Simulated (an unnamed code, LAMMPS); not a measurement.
# Molecular dynamics of a frame of liquid (Li,Na,Cs)(Cl,I) from 1200 K, run at 600 K (60 atoms)

How do the atoms of a frame of liquid (Li,Na,Cs)(Cl,I) from 1200 K, run at 600 K (60 atoms) move, and what local order do they keep?

Method: Kohn-Sham DFT, revPBE, PAW (set soft_2), plane waves, in the unnamed code.

**1. Set-up**

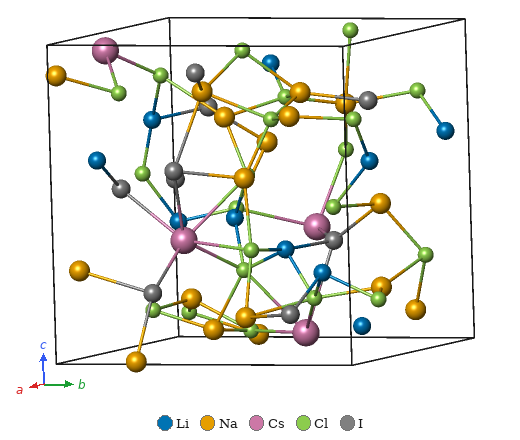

The starting structure, seen slightly off an axis (lithium blue, sodium orange, caesium pink, chlorine green, iodine grey). Bonds to atoms that aren't drawn are left out. Some periodic images of atoms are drawn too.

The cell holds 60 atoms: 10 Li, 16 Na, 4 Cs, 21 Cl and 9 I. Cell: a = 12.968 Å, b = 12.968 Å, c = 12.968 Å, α = 90.0°, β = 90.0°, γ = 90.0°. 60 atoms (10 Li, 16 Na, 4 Cs, 21 Cl, 9 I) placed at random at 2.17 g/cm³, melted at 1800 K for 10 ps at fixed volume with the Lennard-Jones and Coulomb ion parameters for SPC/E (Joung and Cheatham, J. Phys. Chem. B 112, 9020 (2008)), full charges. Snapshot at the end of a hold of 20 ps at 1200 K and fixed volume.

Limits known from the start: The network of bonds at the start is that of the classical potential that made the cell, and needn't be the one that DFT or experiment would give. The cell was made at 1200 K but the dynamics is set to 600 K: the trajectory isn't one at 1200 K. The ion parameters were fitted for water, not for melts, so the starting structure of this cell may lie well off the real melt's. Only the Γ point is sampled, in a cell whose shortest periodic width is 13 Å. No spin–orbit coupling is included, so levels derived from the heavy atoms are approximate.

**2. The classical run that made the cell**

A classical potential supplies the starting structure, since it reaches far longer times than DFT.

This step: classical MD, Lennard-Jones and Coulomb ion parameters for SPC/E (Joung and Cheatham, J. Phys. Chem. B 112, 9020 (2008)), full charges (LAMMPS 22 Jul 2025 - Update 4).

File in.lmp:

```
# melt-quench of Li10Na16Cs4Cl21I9
units metal
atom_style charge
boundary p p p
region box block 0 12.9684 0 12.9684 0 12.9684
create_box 5 box
mass 1 6.9400   # Li
mass 2 22.9898   # Na
mass 3 132.9055   # Cs
mass 4 35.4500   # Cl
mass 5 126.9045   # I
create_atoms 1 random 10 625407 NULL overlap 2.2 maxtry 2000
create_atoms 2 random 16 625414 NULL overlap 2.2 maxtry 2000
create_atoms 3 random 4 625421 NULL overlap 2.2 maxtry 2000
create_atoms 4 random 21 625428 NULL overlap 2.2 maxtry 2000
create_atoms 5 random 9 625435 NULL overlap 2.2 maxtry 2000
pair_style lj/cut/coul/long 9.0
pair_modify mix arithmetic tail yes
pair_coeff 1 1 0.014602 1.4094   # Li
pair_coeff 2 2 0.015292 2.1595   # Na
pair_coeff 3 3 0.003897 3.6010   # Cs
pair_coeff 4 4 0.000554 4.8305   # Cl
pair_coeff 5 5 0.001855 5.2011   # I
set type 1 charge 1
set type 2 charge 1
set type 3 charge 1
set type 4 charge -1
set type 5 charge -1
kspace_style pppm 1.0e-4
neigh_modify delay 0 every 1 check yes
thermo_style custom step time temp pe press density
thermo_modify norm yes
timestep 0.002
thermo 100
# [... 18 lines left out ...]
compute msd all msd com yes
thermo 2500
fix md all nvt temp 1200 1200 0.2
run 10000 post no
print "== T1200: mean square displacement over the hold $(c_msd[4]:%.2f) A^2"
unfix md
uncompute msd
write_dump all custom T1200.dump id type xs ys zs modify sort id
```

Started as:

```
$ lmp -in in.lmp -log none -nocite
```

Numbers of over 12 decimals in the logs are rounded to 6 here.

The log of the run:

```text
LAMMPS (22 Jul 2025 - Update 4)
Created orthogonal box = (0 0 0) to (12.9684 12.9684 12.9684)
Created 10 atoms
Created 16 atoms
Created 4 atoms
Created 21 atoms
Created 9 atoms
PPPM initialization ...
  G vector (1/distance) = 0.31034841
  grid = 9 9 9
  estimated relative force accuracy = 6.352743e-05
   Step          Time           Temp          PotEng         Press         Density
         0   0              0              2.9849625      821845.15      2.1740239
        88   0.176          0             -3.8488857     -389.92692      2.1740239
Minimization stats:
[... 19 lines left out ...]
   Step          Time           Temp          PotEng         Press         Density
[... 5 lines left out ...]
   Step          Time           Temp          PotEng         Press         Density
[... 2 lines left out ...]
     12500   25             1354.125      -3.7443577      4136.1417      2.1740239
     15000   30             1031.3335     -3.7283988     -3225.7019      2.1740239
     17500   35             1339.9682     -3.6723312      7712.1031      2.1740239
     18500   37             1259.8589     -3.712562       1437.0759      2.1740239
== T1200: mean square displacement over the hold 37.03 A^2
```

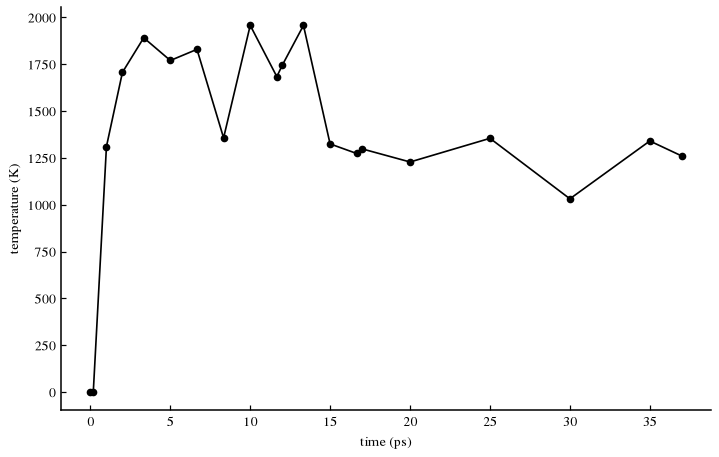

Temperature against time.

**3. Dynamics at 600 K**

A Nosé–Hoover thermostat steers the temperature while disturbing the dynamics little. The time step is 1.0 fs.

File input.yaml:

```yaml
crystal:
  lattice:
    - [12.9684, 0.0, 0.0]
    - [0.0, 12.9684, 0.0]
    - [0.0, 0.0, 12.9684]
  atoms:
    - { symbol: Li, position: [0.36603, 0.08431, 0.71147] }
    - { symbol: Li, position: [0.81256, 0.07986, 0.6222] }
    - { symbol: Li, position: [0.39127, 0.36453, 0.40753] }
    - { symbol: Li, position: [0.54148, 0.59568, 0.32238] }
    - { symbol: Li, position: [0.61217, 0.91806, 0.60693] }
    - { symbol: Li, position: [0.25694, 0.1182, 0.38326] }
    - { symbol: Li, position: [0.7446, 0.80279, 0.26766] }
    - { symbol: Li, position: [0.21255, 0.4266, 0.87687] }
    - { symbol: Li, position: [0.04532, 0.64017, 0.03949] }
    - { symbol: Li, position: [0.16043, 0.98961, 0.66275] }
    - { symbol: Na, position: [0.7693, 0.42437, 0.83572] }
    - { symbol: Na, position: [0.97391, 0.0171, 0.9015] }
    - { symbol: Na, position: [0.897, 0.04493, 0.28339] }
    - { symbol: Na, position: [0.71514, 0.53511, 0.55999] }
    - { symbol: Na, position: [0.76997, 0.54978, 0.12813] }
    - { symbol: Na, position: [0.18134, 0.66274, 0.74822] }
    - { symbol: Na, position: [0.85365, 0.75133, 0.76669] }
    - { symbol: Na, position: [0.45342, 0.30775, 0.06215] }
    - { symbol: Na, position: [0.49973, 0.64327, 0.81073] }
    - { symbol: Na, position: [0.003, 0.27192, 0.00825] }
    - { symbol: Na, position: [0.26639, 0.15806, 0.14204] }
    - { symbol: Na, position: [0.06931, 0.34733, 0.6175] }
    - { symbol: Na, position: [0.20042, 0.88789, 0.1051] }
    - { symbol: Na, position: [0.48227, 0.37744, 0.73085] }
    - { symbol: Na, position: [0.51463, 0.90522, 0.20315] }
    - { symbol: Na, position: [0.38551, 0.85642, 0.45393] }
    - { symbol: Cs, position: [0.65708, 0.05401, 0.9529] }
    - { symbol: Cs, position: [0.07109, 0.50802, 0.35247] }
    - { symbol: Cs, position: [0.40473, 0.59974, 0.0493] }
    - { symbol: Cs, position: [0.67436, 0.30866, 0.36055] }
    - { symbol: Cl, position: [0.26616, 0.35611, 0.04371] }
    - { symbol: Cl, position: [0.19612, 0.69278, 0.98016] }
    - { symbol: Cl, position: [0.58796, 0.4885, 0.94948] }
    - { symbol: Cl, position: [0.59941, 0.71254, 0.17512] }
    - { symbol: Cl, position: [0.02701, 0.59511, 0.59128] }
    - { symbol: Cl, position: [0.29987, 0.96854, 0.28608] }
    - { symbol: Cl, position: [0.47286, 0.16201, 0.86002] }
    - { symbol: Cl, position: [0.5043, 0.45772, 0.55096] }
    - { symbol: Cl, position: [0.33862, 0.0352, 0.53994] }
    - { symbol: Cl, position: [0.47749, 0.42675, 0.25136] }
    - { symbol: Cl, position: [0.74964, 0.92547, 0.74987] }
    - { symbol: Cl, position: [0.69663, 0.62397, 0.74387] }
    - { symbol: Cl, position: [0.84504, 0.17356, 0.83619] }
    - { symbol: Cl, position: [0.21823, 0.29894, 0.42238] }
    - { symbol: Cl, position: [0.06584, 0.85945, 0.78058] }
    - { symbol: Cl, position: [0.33777, 0.52526, 0.7825] }
    - { symbol: Cl, position: [0.08608, 0.07379, 0.08442] }
    - { symbol: Cl, position: [0.72348, 0.98124, 0.18323] }
    - { symbol: Cl, position: [0.73916, 0.56226, 0.3366] }
    - { symbol: Cl, position: [0.59345, 0.78352, 0.46065] }
    - { symbol: Cl, position: [0.49986, 0.12472, 0.12645] }
    - { symbol: I, position: [0.64465, 0.08849, 0.51872] }
    - { symbol: I, position: [0.98862, 0.49414, 0.91381] }
    - { symbol: I, position: [0.18744, 0.20093, 0.7366] }
    - { symbol: I, position: [0.92588, 0.76582, 0.15214] }
    - { symbol: I, position: [0.42022, 0.83924, 0.77976] }
    - { symbol: I, position: [0.89107, 0.28793, 0.21342] }
    - { symbol: I, position: [0.00956, 0.00833, 0.49444] }
    - { symbol: I, position: [0.81245, 0.33836, 0.58972] }
    - { symbol: I, position: [0.32517, 0.66958, 0.33228] }
kpoints:
  mp_grid: { grid: [1, 1, 1] }
hamiltonian:
  xc: revpbe
scf:
  occupations: { method: fixed }
output:
  forces: true
md:
  timestep: 1.0
  n_steps: 134
  ensemble: nvt_nose_hoover
  temperature: 600
  initial_velocities: maxwell_boltzmann
  seed: 3534
```

Started as:

```
$ dft run input.yaml --threads 4 --pin off --max-ram 8192MiB --backend cpu --events-out ev --progress --plain --runs-dir out
```

The log of the run:

```text
Warning: md: disabling space-group detection — thermal motion breaks the input geometry's symmetry, so no spatial operation reduces the k-mesh or symmetrises the density; time reversal is kept, so that k and −k are solved as one point where they differ and the mesh holds both, and exact exchange and, on two spinor components, a DFT+U term hold to it where the run has them: [...]
Engine: dft, aarch64-unknown-linux-gnu
Pseudopotentials: kind: paw
Pseudopotential: Li, paw, valence charge 3, recommended cutoff 420 eV (normal), Li.paw
Pseudopotential: Na, paw, valence charge 9, recommended cutoff 420 eV (normal), Na.paw
Pseudopotential: Cs, paw, valence charge 9, recommended cutoff 420 eV (normal), Cs.paw
Pseudopotential: Cl, paw, valence charge 7, recommended cutoff 420 eV (normal), Cl.paw
Pseudopotential: I, paw, valence charge 17, recommended cutoff 420 eV (normal), I.paw
[... 5 lines on functional and potentials left out ...]
Crystal: 60 atoms, lattice volume = 2181.018 Å³
Basis set: ecut = 420 eV, 42691 PW (Γ), exchange–correlation on 180×180×180 points (8 copies of the dense FFT grid, shifted against one another)
Bands: 315, of which v1, the nominal top of the filled ones, is band 255 counted from 1 (254 counted from 0)
Symmetry: 1 space group operations
k-points: 1
[... 15 lines on functional and potentials left out ...]
Initial density: superposition of atomic densities (neutral atoms: chi_scale 0, normalization atom), corrected by the library's trained network
Initial wavefunctions: pseudopotential atomic-orbital guess
Functional: x = revpbe(κ = 1.245, μ = 0.219515), c = pbe(β = 0.066725)
SCF iter   1: F=—  HF=-139068.551396 eV  |F-HF|=—  |Δ(HF+E_count)|=         —  Δρ=2.04e-3  dr2=1.65e-1  ethr=1.77e-3  ⟨swp⟩=7.0  Hψ=922  notcnv=0  defer=57
preconditioner: auto → Resta (q_TF=auto, 2.141 Å⁻¹)  ε∞=2.5  [insulator: Δε(μ)=2.991 eV  Ē_g=10.585 eV  n_scr=364 (ndim 8)  ℏωp=12.9 eV  f_vac=0.238  ε∞_Penn≈2.5]
SCF iter   2: F=—  HF=-139068.515351 eV  |F-HF|=—  |Δ(HF+E_count)|=   3.60e-2  Δρ=9.30e-4  dr2=2.96e-2  ethr=3.23e-5  ⟨swp⟩=3.0  Hψ=524  notcnv=0  defer=58
SCF iter   3: F=—  HF=-139068.515335 eV  |F-HF|=—  |Δ(HF+E_count)|=   1.63e-5  Δρ=2.93e-4  dr2=3.44e-3  ethr=5.81e-6  ⟨swp⟩=4.0  Hψ=451  notcnv=0  defer=58
SCF iter   4: F=—  HF=-139068.517135 eV  |F-HF|=—  |Δ(HF+E_count)|=   1.80e-3  Δρ=6.87e-5  dr2=1.53e-4  ethr=6.74e-7  ⟨swp⟩=2.0  Hψ=375  notcnv=0  defer=58
SCF iter   5: F=—  HF=-139068.517391 eV  |F-HF|=—  |Δ(HF+E_count)|=   2.57e-4  Δρ=2.55e-5  dr2=1.77e-5  ethr=3.01e-8  ⟨swp⟩=2.0  Hψ=519  notcnv=0  defer=58
SCF iter   6: F=—  HF=-139068.517602 eV  |F-HF|=—  |Δ(HF+E_count)|=   2.11e-4  Δρ=6.44e-6  dr2=1.32e-6  ethr=3.47e-9  ⟨swp⟩=2.0  Hψ=570  notcnv=0  defer=58
SCF iter   7: F=—  HF=-139068.517606 eV  |F-HF|=—  |Δ(HF+E_count)|=   4.36e-6  Δρ=1.78e-6  dr2=1.01e-7  ethr=2.59e-10  ⟨swp⟩=2.0  Hψ=487  notcnv=0  defer=58
SCF iter   8: F=-139068.517607 eV  HF=-139068.517607 eV  |F-HF|=1.08e-8  |Δ(HF+E_count)|=   3.09e-7  Δρ=6.70e-7  dr2=1.24e-8  ethr=1.18e-11  ⟨swp⟩=4.0  Hψ=1009  notcnv=0
SCF 1 converged in 8 iterations: F = -139068.517607 eV  dr2 = 1.24e-8
  greatest PAW one-centre occupation: 1.000 electrons in one spin orbital (limit 2), on the Li atom at site 1 (counted from 0), in its partial waves of l = 0
md step     0: t =     0.00 fs  T =   600.0 K  F+E_penalty+E_count = -139068.51760672 eV  E_kin = 4.575804 eV  conserved = -139063.94180276 eV  (8 SCF iters)
[...]
md step     1: t =     1.00 fs  T =   603.9 K  F+E_penalty+E_count = -139068.54748746 eV  E_kin = 4.605654 eV  conserved = -139063.94183226 eV  (6 SCF iters)
[...]
md step     2: t =     2.00 fs  T =   608.0 K  F+E_penalty+E_count = -139068.57898419 eV  E_kin = 4.637114 eV  conserved = -139063.94186283 eV  (6 SCF iters)
md step     3: t =     3.00 fs  T =   612.3 K  F+E_penalty+E_count = -139068.61163693 eV  E_kin = 4.669717 eV  conserved = -139063.94189303 eV  (6 SCF iters)
md step     4: t =     4.00 fs  T =   616.7 K  F+E_penalty+E_count = -139068.64498681 eV  E_kin = 4.702999 eV  conserved = -139063.94192239 eV  (6 SCF iters)
md step     5: t =     5.00 fs  T =   621.1 K  F+E_penalty+E_count = -139068.67858417 eV  E_kin = 4.736504 eV  conserved = -139063.94194878 eV  (3 SCF iters)
md step     6: t =     6.00 fs  T =   625.4 K  F+E_penalty+E_count = -139068.71199581 eV  E_kin = 4.769792 eV  conserved = -139063.94197355 eV  (3 SCF iters)
md step     7: t =     7.00 fs  T =   629.7 K  F+E_penalty+E_count = -139068.74481175 eV  E_kin = 4.802444 eV  conserved = -139063.94199648 eV  (2 SCF iters)
md step     8: t =     8.00 fs  T =   633.9 K  F+E_penalty+E_count = -139068.77665152 eV  E_kin = 4.834074 eV  conserved = -139063.94201738 eV  (3 SCF iters)
md step     9: t =     9.00 fs  T =   637.8 K  F+E_penalty+E_count = -139068.80716981 eV  E_kin = 4.864326 eV  conserved = -139063.94203799 eV  (2 SCF iters)
md step    10: t =    10.00 fs  T =   641.6 K  F+E_penalty+E_count = -139068.83606275 eV  E_kin = 4.892892 eV  conserved = -139063.94205596 eV  (6 SCF iters)
md step    11: t =    11.00 fs  T =   645.1 K  F+E_penalty+E_count = -139068.86307356 eV  E_kin = 4.919510 eV  conserved = -139063.94207057 eV  (3 SCF iters)
md step    12: t =    12.00 fs  T =   648.3 K  F+E_penalty+E_count = -139068.88799875 eV  E_kin = 4.943969 eV  conserved = -139063.94208187 eV  (3 SCF iters)
md step    13: t =    13.00 fs  T =   651.2 K  F+E_penalty+E_count = -139068.91069464 eV  E_kin = 4.966122 eV  conserved = -139063.94208734 eV  (2 SCF iters)
md step    14: t =    14.00 fs  T =   653.8 K  F+E_penalty+E_count = -139068.93108367 eV  E_kin = 4.985884 eV  conserved = -139063.94208890 eV  (3 SCF iters)
md step    15: t =    15.00 fs  T =   656.0 K  F+E_penalty+E_count = -139068.94915986 eV  E_kin = 5.003242 eV  conserved = -139063.94208822 eV  (2 SCF iters)
md step    16: t =    16.00 fs  T =   658.0 K  F+E_penalty+E_count = -139068.96499404 eV  E_kin = 5.018267 eV  conserved = -139063.94208226 eV  (3 SCF iters)
md step    17: t =    17.00 fs  T =   659.7 K  F+E_penalty+E_count = -139068.97873686 eV  E_kin = 5.031106 eV  conserved = -139063.94207047 eV  (2 SCF iters)
md step    18: t =    18.00 fs  T =   661.1 K  F+E_penalty+E_count = -139068.99061951 eV  E_kin = 5.041986 eV  conserved = -139063.94205336 eV  (3 SCF iters)
md step    19: t =    19.00 fs  T =   662.3 K  F+E_penalty+E_count = -139069.00095015 eV  E_kin = 5.051210 eV  conserved = -139063.94203260 eV  (2 SCF iters)
md step    20: t =    20.00 fs  T =   663.4 K  F+E_penalty+E_count = -139069.01010614 eV  E_kin = 5.059155 eV  conserved = -139063.94200838 eV  (6 SCF iters)
md step    21: t =    21.00 fs  T =   664.3 K  F+E_penalty+E_count = -139069.01851920 eV  E_kin = 5.066247 eV  conserved = -139063.94198218 eV  (3 SCF iters)
md step    22: t =    22.00 fs  T =   665.2 K  F+E_penalty+E_count = -139069.02665586 eV  E_kin = 5.072949 eV  conserved = -139063.94195533 eV  (3 SCF iters)
md step    23: t =    23.00 fs  T =   666.1 K  F+E_penalty+E_count = -139069.03499145 eV  E_kin = 5.079738 eV  conserved = -139063.94192549 eV  (2 SCF iters)
[...]
md step   127: t =   127.00 fs  T =   715.8 K  F+E_penalty+E_count = -139070.42705767 eV  E_kin = 5.459017 eV  conserved = -139063.94225050 eV  (2 SCF iters)
md step   128: t =   128.00 fs  T =   715.9 K  F+E_penalty+E_count = -139070.44543457 eV  E_kin = 5.459511 eV  conserved = -139063.94222797 eV  (3 SCF iters)
md step   129: t =   129.00 fs  T =   715.6 K  F+E_penalty+E_count = -139070.46126620 eV  E_kin = 5.457370 eV  conserved = -139063.94220547 eV  (2 SCF iters)
md step   130: t =   130.00 fs  T =   715.0 K  F+E_penalty+E_count = -139070.47496812 eV  E_kin = 5.453026 eV  conserved = -139063.94218336 eV  (6 SCF iters)
md step   131: t =   131.00 fs  T =   714.2 K  F+E_penalty+E_count = -139070.48694583 eV  E_kin = 5.446900 eV  conserved = -139063.94216332 eV  (3 SCF iters)
md step   132: t =   132.00 fs  T =   713.2 K  F+E_penalty+E_count = -139070.49758032 eV  E_kin = 5.439388 eV  conserved = -139063.94214562 eV  (3 SCF iters)
md step   133: t =   133.00 fs  T =   712.1 K  F+E_penalty+E_count = -139070.50721592 eV  E_kin = 5.430853 eV  conserved = -139063.94212764 eV  (2 SCF iters)
[...]
md step   134: t =   134.00 fs  T =   710.9 K  F+E_penalty+E_count = -139070.51614994 eV  E_kin = 5.421602 eV  conserved = -139063.94211306 eV  (6 SCF iters)
SCF converged after 6 iterations
Free energy (F): -139070.516150 eV
Harris-Foulkes:  -139070.516150 eV  (|F-HF|=5.01e-8)
Internal energy: -139070.516150 eV  (E = F + TS)
E sigma→0 (E₀):  -139070.516150 eV
Fermi energy:    0.774483 eV
--- Per-component energies (eV) ---
  E_band       = -9584.389794
  E_kinetic    = 7813.682726
  E_local      = -58111.038306  (includes V_loc(G=0)·N_el)
  E_nonlocal   = 1397.006895
  E_hartree    = 24514.710423
  E_xc         = -4861.447851
  E_vxc        = -5185.809024  (∫ρ·V_xc dr)
  E_paw        = -82052.567545  (= ΣΔE_a)
  E_vpaw       = -4527.652398  (= ΣTr[D̂ρ^β])
  E_aug_tail   = 0.001223  (compensation charges beyond the density's cutoff)
  E_ewald      = -27769.379782
  E_core_change = -1.483933  (= ΣΔE_core)
  E_smearing   = -0.000000  (= −TS)
  E_closure    = 0.000000  (closes the sum)
  Σ components = -139070.516150   (vs F -139070.516150, Δ=0.00e0)
--- Forces (eV/Å), atoms counted from 1 ---
  atom   1  Li    -0.27698869     0.12292157    -0.34525217
  atom   2  Li    -0.00843028    -0.30492075    -0.44464926
  atom   3  Li    -0.11521726    -0.12501279     0.50489136
  atom   4  Li    -0.01860995     0.13479096     0.16627155
  atom   5  Li    -0.06801273    -1.04641627     0.21947434
  atom   6  Li     0.45897651     0.45836818    -0.19587946
  atom   7  Li     0.13332337    -0.93930344    -0.17547591
  atom   8  Li     0.13217855    -0.20948918    -1.19561438
  atom   9  Li     0.00059534    -0.19960839    -0.44491263
  atom  10  Li    -0.15554783    -0.14844348     0.14503990
  atom  11  Na    -0.37461436     0.23845658     0.59539935
  atom  12  Na    -0.33183354    -0.59225538     0.17362510
  atom  13  Na     0.18431579    -0.11081124     0.09950897
  atom  14  Na     0.11076914     0.08632733    -0.05413195
[...]
atom  59  I      0.09112861    -0.35893525    -0.62255354
  atom  60  I     -0.13706013    -0.07214999     0.12452249
  max |Σ_I F_I| component: 3.43e-5 eV/Å
--- MD trajectory: 134 steps, t = 0.0 → 134.0 fs ---
  final state: T = 710.9 K   F+E_penalty+E_count = -139070.51614994 eV   E_kin = 5.421602 eV
  conserved energy: peak-to-peak 6.608e-4 eV (1.101e-5 eV/atom) over 134.0 fs
```

Run time: 17 min. Hardware: 4 threads of Arm Neoverse V2, shared host; peak memory 2.4 GiB; 64 min of CPU time.

The program notes that it switched symmetry off.

(Part 1 of 3 ends here.)

[Logs are printed without paths, hosts, clocks, repeated set-up lines and the standing remarks that a program may print on its own settings, such as how far it seeks lower states.]

[Hosts, paths, dates, database ids (printed as entryN), source tags and the programs' standing remarks are cut or masked in the printed files.]
